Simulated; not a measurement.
# C2H7GaS: a spread of methods and bases, part 2 of 2

Gaussian basis; the settings change from run to run. Earlier steps stand in the parts before.

### 7 revPBE0/def2-mTZVP

This run has a point charge of -1.00 e beside it, D3(BJ) with three-body dispersion, high accuracy.

Input file in.yaml:

```yaml
crystal:
  periodic: [false, false, false]
  atoms:
    - {symbol: C, position_ang: [-0.746928, 1.227464, 0.530372]}
    - {symbol: C, position_ang: [-0.127665, -0.061602, 1.025744]}
    - {symbol: S, position_ang: [1.531827, -0.372576, 0.326670]}
    - {symbol: Ga, position_ang: [1.063757, -1.316403, -1.588037]}
    - {symbol: H, position_ang: [-0.934707, 1.182518, -0.544892]}
    - {symbol: H, position_ang: [-1.700887, 1.411098, 1.033526]}
    - {symbol: H, position_ang: [-0.088717, 2.077324, 0.720710]}
    - {symbol: H, position_ang: [0.020800, -0.030494, 2.107170]}
    - {symbol: H, position_ang: [-0.771294, -0.915805, 0.811056]}
    - {symbol: H, position_ang: [2.269237, -1.687918, -2.505153]}
    - {symbol: H, position_ang: [-0.450123, -1.570505, -1.896466]}
basis:
  gaussian: {orbitals: def2-mTZVP, point_charges: [{charge: -1.00, position_ang: [6.482, -0.241, -0.083]}]}
hamiltonian: {xc: {name: revPBE0}, dispersion: d3bjatm}
accuracy: high
output: {forces: true}
```

On the command line:

```
$ dft run in.yaml --threads 4 --pin off --events-out ev --progress --plain --max-ram 10444MiB
```

Standard output, shortened:

```text
Functional definition: revPBE0
  name "revPBE0"
  cite "Zhang & Yang, Phys. Rev. Lett. 80, 890 (1998) doi:10.1103/PhysRevLett.80.890"
  cite "Adamo & Barone, J. Chem. Phys. 110, 6158 (1999) doi:10.1063/1.478522"
  cite "Perdew, Burke & Ernzerhof, Phys. Rev. Lett. 77, 3865 (1996) doi:10.1103/PhysRevLett.77.3865"
[...]
2429 factors; integrals over basis functions are off by at most 1.5e-8 eV
[...]
mean field -65396.44204441 eV, -2403.2749178316 hartree, gradient 2.4e-8 eV, S^2 0.000000; 0 other end points of the search recorded, 0 dependent functions left out
[...]
reference -65396.44204833 eV, -2403.2749179755 hartree; 33, 33 occupied and 84, 84 virtual orbitals, 2429 factors
Total energy: -65396.95797376 eV, -2403.2938778855 hartree
Atom 0 at    -0.746928     1.227464     0.530372 Å, force    -0.070810     0.045992     0.008378 eV/Å
Atom 1 at    -0.127665    -0.061602     1.025744 Å, force    -0.098379    -0.133436     0.043995 eV/Å
Atom 2 at     1.531827    -0.372576     0.326670 Å, force     0.293984     0.041096     0.026583 eV/Å
Atom 3 at     1.063757    -1.316403    -1.588037 Å, force     0.308399     0.025736    -0.003744 eV/Å
Atom 4 at    -0.934707     1.182518    -0.544892 Å, force     0.012695    -0.000673    -0.010690 eV/Å
Atom 5 at    -1.700887     1.411098     1.033526 Å, force    -0.064384     0.038751     0.018410 eV/Å
Atom 6 at    -0.088717     2.077324     0.720710 Å, force     0.018213    -0.006261    -0.009562 eV/Å
Atom 7 at     0.020800    -0.030494     2.107170 Å, force    -0.049581     0.028084     0.016237 eV/Å
Atom 8 at    -0.771294    -0.915805     0.811056 Å, force    -0.107830     0.039399     0.035263 eV/Å
Atom 9 at     2.269237    -1.687918    -2.505153 Å, force    -0.037624    -0.036356    -0.073068 eV/Å
Atom 10 at    -0.450123    -1.570505    -1.896466 Å, force    -0.217204    -0.035475    -0.035306 eV/Å
Dipole moment:    -0.050965     0.010080     0.011764 e Å
```

Wall time 4.2 s (4 threads of Intel Xeon Platinum 8488C, shared host).

Largest force 0.309 eV/Å, dipole 0.26 D.

### 8 LC-wPBE/aug-pcseg-2

This run has atoms shaken by 0.03 Å.

Input file in.yaml:

```yaml
crystal:
  periodic: [false, false, false]
  atoms:
    - {symbol: C, position_ang: [-0.781099, 1.234063, 0.528658]}
    - {symbol: C, position_ang: [-0.137426, 0.005318, 0.989811]}
    - {symbol: S, position_ang: [1.526538, -0.348593, 0.297403]}
    - {symbol: Ga, position_ang: [1.081095, -1.328470, -1.535531]}
    - {symbol: H, position_ang: [-0.979307, 1.159952, -0.496111]}
    - {symbol: H, position_ang: [-1.732509, 1.422431, 1.031507]}
    - {symbol: H, position_ang: [-0.066298, 2.069290, 0.766188]}
    - {symbol: H, position_ang: [-0.028840, -0.024129, 2.100733]}
    - {symbol: H, position_ang: [-0.829928, -0.941859, 0.811078]}
    - {symbol: H, position_ang: [2.262836, -1.724982, -2.538199]}
    - {symbol: H, position_ang: [-0.434468, -1.649622, -1.912854]}
basis:
  gaussian: {orbitals: aug-pcseg-2}
hamiltonian: {xc: {name: LC-wPBE}}
```

Launched as before.

Standard output, shortened:

```text
Functional definition: LC-wPBE
  name "LC-wPBE"
  cite "Vydrov & Scuseria, J. Chem. Phys. 125, 234109 (2006) doi:10.1063/1.2409292"
  cite "Heyd & Scuseria, J. Chem. Phys. 120, 7274 (2004) doi:10.1063/1.1668634"
  cite "Ernzerhof & Perdew, J. Chem. Phys. 109, 3313 (1998) doi:10.1063/1.476928"
  cite "Perdew, Burke & Ernzerhof, Phys. Rev. Lett. 77, 3865 (1996) doi:10.1103/PhysRevLett.77.3865"
  parent pbe
[...]
1609 factors; their error is unknown
885 factors; integrals over basis functions are off by at most 3.1e-5 eV
[...]
mean field -65393.44868293 eV, -2403.1649138261 hartree, gradient 4.6e-5 eV, S^2 0.000000; 0 other end points of the search recorded, 0 dependent functions left out
reference -65393.44868294 eV, -2403.1649138265 hartree; 33, 33 occupied and 329, 329 virtual orbitals, 1609 factors
Total energy: -65393.44868294 eV, -2403.1649138265 hartree
```

It took 6 s on 4 threads of Intel Xeon Platinum 8488C, shared host; peak memory 1.3 GiB.

### 9 r2SCAN/def2-TZVPD

Options: atoms shaken by 0.08 Å, a grid of angular degree 11, a point charge of -1.00 e beside it, D3(BJ) dispersion.

Input file in.yaml:

```yaml
crystal:
  periodic: [false, false, false]
  atoms:
    - {symbol: C, position_ang: [-0.654218, 1.185375, 0.571195]}
    - {symbol: C, position_ang: [-0.210840, -0.160853, 1.017524]}
    - {symbol: S, position_ang: [1.593531, -0.414635, 0.310721]}
    - {symbol: Ga, position_ang: [1.111726, -1.283247, -1.490767]}
    - {symbol: H, position_ang: [-0.900677, 1.186759, -0.415098]}
    - {symbol: H, position_ang: [-1.583094, 1.271343, 0.933806]}
    - {symbol: H, position_ang: [-0.109048, 2.172055, 0.810481]}
    - {symbol: H, position_ang: [0.023322, -0.160280, 2.058890]}
    - {symbol: H, position_ang: [-0.874479, -0.807915, 0.755707]}
    - {symbol: H, position_ang: [2.214642, -1.672565, -2.634475]}
    - {symbol: H, position_ang: [-0.368160, -1.652046, -2.045692]}
basis:
  gaussian: {orbitals: def2-TZVPD, final_grid: {core_spheres: 5, valence_spheres: 4, degree: 11}, point_charges: [{charge: -1.00, position_ang: [6.370, -0.972, 0.490]}]}
hamiltonian: {xc: {name: r2SCAN}, dispersion: d3bj}
output: {forces: true}
```

Launched as before.

Standard output, shortened:

```text
Warning: the engine holds no damping parameters fitted to this dispersion correction and functional, so the run takes those fitted to r2scan beside the three-body term, which d3bj leaves out (hamiltonian.dispersion, under Limitations)
Functional definition: r2SCAN
  name "r2SCAN"
  cite "Furness, Kaplan, Ning, Perdew & Sun, J. Phys. Chem. Lett. 11, 8208 (2020) doi:10.1021/acs.jpclett.0c02405"
  cite "Furness, Kaplan, Ning, Perdew & Sun, J. Phys. Chem. Lett. 11, 9248 (2020) doi:10.1021/acs.jpclett.0c03077"
  parent r2scan
[...]
1374 factors; their error is unknown
[...]
mean field -65399.47165084 eV, -2403.3862538144 hartree, gradient 2.6e-5 eV, S^2 0.000000; 0 other end points of the search recorded, 0 dependent functions left out
[...]
reference -65399.47167361 eV, -2403.3862546513 hartree; 33, 33 occupied and 204, 204 virtual orbitals, 1374 factors
Total energy: -65399.53921302 eV, -2403.3887366788 hartree
Atom 0 at    -0.654218     1.185375     0.571195 Å, force     2.621772     1.775138     1.366560 eV/Å
Atom 1 at    -0.210840    -0.160853     1.017524 Å, force     6.542486     4.758665     0.748918 eV/Å
Atom 2 at     1.593531    -0.414635     0.310721 Å, force    -0.825372     0.320595     1.812030 eV/Å
Atom 3 at     1.111726    -1.283247    -1.490767 Å, force    -0.180806    -1.270959    -2.984082 eV/Å
Atom 4 at    -0.900677     1.186759    -0.415098 Å, force     0.106106    -0.022481    -3.432928 eV/Å
Atom 5 at    -1.583094     1.271343     0.933806 Å, force    -3.874941     0.815118     2.085819 eV/Å
Atom 6 at    -0.109048     2.172055     0.810481 Å, force    -0.295342    -2.033236    -0.187638 eV/Å
Atom 7 at     0.023322    -0.160280     2.058890 Å, force    -0.207849    -0.278282     0.842647 eV/Å
Atom 8 at    -0.874479    -0.807915     0.755707 Å, force    -3.826567    -4.607595    -1.609047 eV/Å
Atom 9 at     2.214642    -1.672565    -2.634475 Å, force    -0.434583     0.265823     0.775475 eV/Å
Atom 10 at    -0.368160    -1.652046    -2.045692 Å, force     0.388943     0.274826     0.577735 eV/Å
Dipole moment:    -0.079613     0.138480     0.332786 e Å
```

Wall time 2.2 s (4 threads of Intel Xeon Platinum 8488C, shared host).

Largest force 8.125 eV/Å, dipole 1.77 D.

### 10 SVWN5/def2-mTZVPP

This run has the search for lower states set to full.

Input file in.yaml:

```yaml
crystal:
  periodic: [false, false, false]
  atoms:
    - {symbol: C, position_ang: [-0.746928, 1.227464, 0.530372]}
    - {symbol: C, position_ang: [-0.127665, -0.061602, 1.025744]}
    - {symbol: S, position_ang: [1.531827, -0.372576, 0.326670]}
    - {symbol: Ga, position_ang: [1.063757, -1.316403, -1.588037]}
    - {symbol: H, position_ang: [-0.934707, 1.182518, -0.544892]}
    - {symbol: H, position_ang: [-1.700887, 1.411098, 1.033526]}
    - {symbol: H, position_ang: [-0.088717, 2.077324, 0.720710]}
    - {symbol: H, position_ang: [0.020800, -0.030494, 2.107170]}
    - {symbol: H, position_ang: [-0.771294, -0.915805, 0.811056]}
    - {symbol: H, position_ang: [2.269237, -1.687918, -2.505153]}
    - {symbol: H, position_ang: [-0.450123, -1.570505, -1.896466]}
basis:
  gaussian: {orbitals: def2-mTZVPP}
hamiltonian: {xc: {name: SVWN5}}
scf: {lower_state_search: full}
```

The command is unchanged.

Standard output:

```text
Functional definition: SVWN5
  name "SVWN5"
  cite "Dirac, Proc. Camb. Phil. Soc. 26, 376 (1930) doi:10.1017/S0305004100016108"
  cite "Slater, Phys. Rev. 81, 385 (1951) doi:10.1103/PhysRev.81.385"
  cite "Vosko, Wilk & Nusair, Can. J. Phys. 58, 1200 (1980) doi:10.1139/p80-159"
  exchange = slater_x
  correlation = vwn5_c
1397 factors; their error is unknown
mean field evaluation 1: about -65251.0432 eV, gradient 7.7e1 eV
mean field evaluation 2: about -65179.5631 eV, gradient 1.6e2 eV
mean field evaluation 4: about -65262.1848 eV, gradient 1.5e1 eV
mean field evaluation 8: about -65262.8500 eV, gradient 1.9e-1 eV
mean field evaluation 16: about -65262.8101 eV, gradient 1.8e-4 eV
mean field -65262.81009765 eV, -2398.3640343670 hartree, gradient 7.1e-5 eV, S^2 0.000000; 0 other end points of the search recorded, 0 dependent functions left out
reference -65262.81013869 eV, -2398.3640358754 hartree; 33, 33 occupied and 103, 103 virtual orbitals, 1397 factors
Total energy: -65262.81013869 eV, -2398.3640358754 hartree
```

Run time: 0.55 s. Hardware: 4 threads of Intel Xeon Platinum 8488C, shared host.

### 11 The runs in one table

```tsv
level	charge	multiplicity	geometry	functions	energy (eV)	time
RPBE/def2-mTZVPP	0	3	shaken	136	-65395.399	12 s
wB97/STO-3G	0	1	relaxed	44	-64644.325	3.5 s
BHLYP/aug-pcseg-2	-1	2	relaxed	362	-65402.139	52 s
B2GP-PLYP/def2-SVP	0	1	relaxed	113	-65368.199	3.3 s
RPA/STO-3G	1	2	shaken	44	-64575.420	3.2 s
revPBE0/def2-mTZVP	0	1	relaxed, point charge	117	-65396.958	4.2 s
LC-wPBE/aug-pcseg-2	0	1	shaken	362	-65393.449	6 s
r2SCAN/def2-TZVPD	0	1	shaken, point charge	237	-65399.539	2.2 s
SVWN5/def2-mTZVPP	0	1	relaxed	136	-65262.810	0.55 s
```

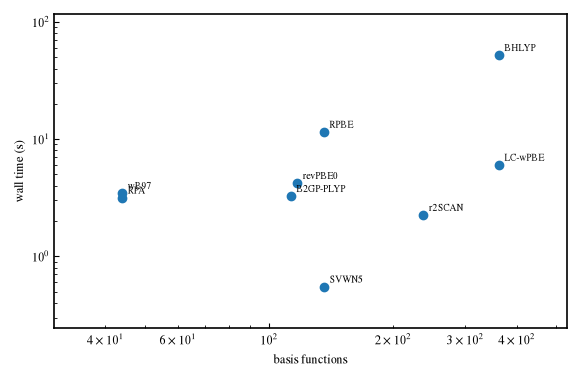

Wall time against the number of basis functions (shared host).

### 12 What came out

The summary covers parts 1 to 2.

| quantity | value |
| --- | --- |
| runs | 9 |
| quickest | SVWN5/def2-mTZVPP, 0.55 s |
| slowest | BHLYP/aug-pcseg-2, 52 s |
| spread of total energies, same state and geometry | 723.9 eV |
| dipole, same state and geometry | 1.45 to 1.51 D |

BHLYP/aug-pcseg-2 took 95 times as long as SVWN5/def2-mTZVPP. The jobs differ in tasks and options as well as level. The totals spread over 724 eV; they can't be compared across methods or bases. At the PBE0-D4/def2-TZVP geometry and in the same state, the sound runs without point charges leave forces up to 3.19 eV/Å (wB97/STO-3G).
